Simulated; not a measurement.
# NbH₂O+ (triplet): from Hartree-Fock to the top rungs, def2-TZVPP

Aim: climb from Hartree-Fock through coupled cluster for NbH₂O+ (triplet) at one geometry and basis, and see what each rung misses.

Program: an electronic-structure code, Gaussian basis. Level of theory: def2-TZVPP, core rule «outside noble gas», up to 5 orbitals frozen. These are calculated values, not measurements.

The runs, in order: UHF; CCSD(T) on ROHF; CCSD(T) on UHF; CCSDT(Q) on ROHF; CCSDT(Q) on UHF.

11 further runs of the same task are left out: 4 for a known fault of the program, 2 that didn't finish, 5 set aside as unsound or not needed.

### 1 The geometry

The geometry is a PBE0/def2-TZVP stationary point (not a proven minimum) of the parent state, kept for this charge and spin. No spin-orbit coupling is included. Elements past krypton take def2 core potentials.

4 atoms, charge 1, spin multiplicity 3.

Atoms are counted from 1 here; the program's logs count them from 0.

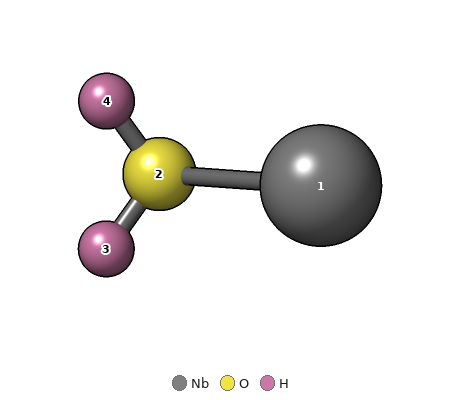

The structure; niobium grey, oxygen yellow, hydrogen pink; atoms are numbered from 1 in the order of the file.

In the tables R marks a restricted open-shell determinant and U an unrestricted one; energies count from the table's Hartree-Fock row.

### 2 UHF

Contents of in.yaml:

```yaml
crystal:
  periodic: [false, false, false]
  atoms:
    - {symbol: Nb, position_ang: [0.008711, 0.000000, 0.366667]}
    - {symbol: O, position_ang: [-0.095208, -0.000001, -1.850705]}
    - {symbol: H, position_ang: [0.354164, 0.780350, -2.210214]}
    - {symbol: H, position_ang: [0.354163, -0.780354, -2.210213]}
basis:
  gaussian: {orbitals: def2-TZVPP}
total_charge: 1
magnetization: {spin_polarized: true, initial_magnetization: 2}
hamiltonian: {xc: hf}
output: {orbitals: {seedname: orbitals}}
```

Launch:

```sh
> dft run in.yaml --threads 1 --pin off --events-out ev --progress --plain --max-ram 4096MiB --backend cpu
```

The log of the run (excerpt; [...] marks lines left out):

```text
Functional definition: HF
  name "HF"
  cite "Fock, Z. Phys. 61, 126 (1930) doi:10.1007/BF01340294"
  parent pbe
[...]
749 factors; their error is unknown
[...]
mean field -3596.74305520 eV, -132.1778693187 hartree, gradient 6.2e-6 eV, S^2 2.996488; 15 other end points of the search recorded, 0 dependent functions left out
reference -3596.74305520 eV, -132.1778693187 hartree; 12, 10 occupied and 103, 105 virtual orbitals, 749 factors
Total energy: -3596.74305520 eV, -132.1778693187 hartree
```

Run time: 62 s. Hardware: 1 thread of AMD EPYC 7R13, shared host; peak memory 0.25 GiB.

From the report: ⟨S²⟩ of the determinant 2.996 (pure triplet: 2.00). The determinant is far from a pure spin state, so its energy mixes those of several spin states (harmless only where they are near-degenerate, as at dissociation).

### 3 CCSD(T) on ROHF

in.yaml: that of step 2 with these lines changed.

```diff
@@ -10,4 +10,3 @@
 total_charge: 1
-magnetization: {spin_polarized: true, initial_magnetization: 2}
-hamiltonian: {xc: hf}
-output: {orbitals: {seedname: orbitals}}
+magnetization: {spin_polarized: false, initial_magnetization: 2}
+correlation: {method: ccsd_t, electrons: outside_noble_gas}
```

Launch:

```sh
> dft run in.yaml --threads 2 --pin off --events-out ev --progress --plain --max-ram 24576MiB --backend cuda --devices 0, --max-vram 18GiB
```

The log of the run (excerpt; [...] marks lines left out):

```text
Functional definition: HF
  name "HF"
  cite "Fock, Z. Phys. 61, 126 (1930) doi:10.1007/BF01340294"
  parent pbe
[...]
733 factors; integrals over basis functions are off by at most 7.0e-4 eV
[...]
mean field -3595.74982094 eV, -132.1413686328 hartree, gradient 1.8e-6 eV, S^2 2.000000; 37 other end points of the search recorded, 0 dependent functions left out
[...]
determinant -3595.74982094 eV, -132.1413686328 hartree, with singles and doubles -3604.99377577 eV, -132.4810777069 hartree
determinant -3595.74860338 eV, -132.1413238881 hartree, with singles and doubles -3605.09805599 eV, -132.4849099344 hartree
determinant -3595.66310852 eV, -132.1381820100 hartree, with singles and doubles -3605.02202435 eV, -132.4821158232 hartree
determinant -3595.60975125 eV, -132.1362211667 hartree, with singles and doubles -3605.07139035 eV, -132.4839299903 hartree
[...]
determinant -3595.50939551 eV, -132.1325331610 hartree, with no singles and doubles
determinant -3595.45773205 eV, -132.1306345641 hartree, with no singles and doubles
determinant -3595.43447369 eV, -132.1297798353 hartree, with no singles and doubles
determinant -3595.43275989 eV, -132.1297168542 hartree, with no singles and doubles
determinant -3595.37242741 eV, -132.1274996762 hartree, with no singles and doubles
unrestricted determinant -3596.74323886 eV, -132.1778760681 hartree, S^2 2.9965
5 core orbitals not correlated: weight in the atoms' cores, before any rotation towards them, 0.987 or more for the frozen orbitals, at most 0.013 for the correlated occupied ones
reference -3595.74860338 eV, -132.1413238881 hartree; 7, 5 occupied and 103, 105 virtual orbitals, 733 factors
second order -8.73615619 eV of doubles, -0.01527197 eV of singles
cycle   1  -9.31376435 eV  change    1.8e-6 eV  update   7.0e-6
perturbative correction -0.38137844 eV, -0.0140153991 hartree
Total energy: -3605.44374616 eV, -132.4976138140 hartree
```

Run time: 5.8 min. Hardware: 1 × H100 (card shared with other runs) with 2 threads of AMD EPYC 7R13, shared host; peak host memory 0.93 GiB.

From the report: correlation -9.6951 eV; T1 0.066; largest double amplitude 0.20.

### 4 CCSD(T) on UHF

in.yaml: that of step 3 with these lines changed.

```diff
@@ -10,3 +10,3 @@
 total_charge: 1
-magnetization: {spin_polarized: false, initial_magnetization: 2}
+magnetization: {spin_polarized: true, initial_magnetization: 2}
 correlation: {method: ccsd_t, electrons: outside_noble_gas}
```

Same command.

The log of the run (excerpt; [...] marks lines left out):

```text
Functional definition: HF
  name "HF"
  cite "Fock, Z. Phys. 61, 126 (1930) doi:10.1007/BF01340294"
  parent pbe
[...]
733 factors; integrals over basis functions are off by at most 7.0e-4 eV
[...]
mean field -3596.74323887 eV, -132.1778760683 hartree, gradient 2.4e-10 eV, S^2 2.996487; 42 other end points of the search recorded, 0 dependent functions left out
determinant -3596.74323887 eV, -132.1778760683 hartree, with singles and doubles -3605.75915969 eV, -132.5092050472 hartree
determinant -3596.74322076 eV, -132.1778754027 hartree, with singles and doubles -3605.75776136 eV, -132.5091536594 hartree
determinant -3596.73382280 eV, -132.1775300343 hartree, with singles and doubles -3605.73402032 eV, -132.5082811926 hartree
determinant -3596.72873851 eV, -132.1773431900 hartree, with singles and doubles -3605.74757967 eV, -132.5087794895 hartree
[...]
determinant -3595.77585462 eV, -132.1423253527 hartree, with singles and doubles -3605.01141882 eV, -132.4817260773 hartree
determinant -3595.09934585 eV, -132.1174641140 hartree, with singles and doubles -3604.76242305 eV, -132.4725756514 hartree
determinant -3596.14502214 eV, -132.1558920090 hartree, with no singles and doubles
[...]
5 core orbitals not correlated: weight in the atoms' cores, before any rotation towards them, 0.982 or more for the frozen orbitals, at most 0.017 for the correlated occupied ones
reference -3596.32215113 eV, -132.1624013795 hartree; 7, 5 occupied and 103, 105 virtual orbitals, 733 factors
second order -8.45954407 eV of doubles, -0.00000000 eV of singles
cycle   1  -9.37372883 eV  change   -5.3e-6 eV  update   2.7e-5
cycle   2  -9.37372827 eV  change    5.6e-7 eV  update   8.8e-6
perturbative correction -0.61424396 eV, -0.0225730491 hartree
WARN: the results are in doubt because among natural orbitals the method converges to other amplitudes
Total energy: -3606.31012337 eV, -132.5294525889 hartree
In doubt: among natural orbitals the method converges to other amplitudes
```

Run time: 2.6 min. Hardware: 1 × H100 (card shared with other runs) with 2 threads of AMD EPYC 7R13, shared host; peak host memory 0.92 GiB.

From the report: ⟨S²⟩ of the determinant 2.994 (pure triplet: 2.00); correlation -9.9880 eV; T1 0.053; largest double amplitude 0.34. The determinant is far from a pure spin state, so its energy mixes those of several spin states (harmless only where they are near-degenerate, as at dissociation). The program marks this result as in doubt; its last lines say why.

[end of part 1 of 2]
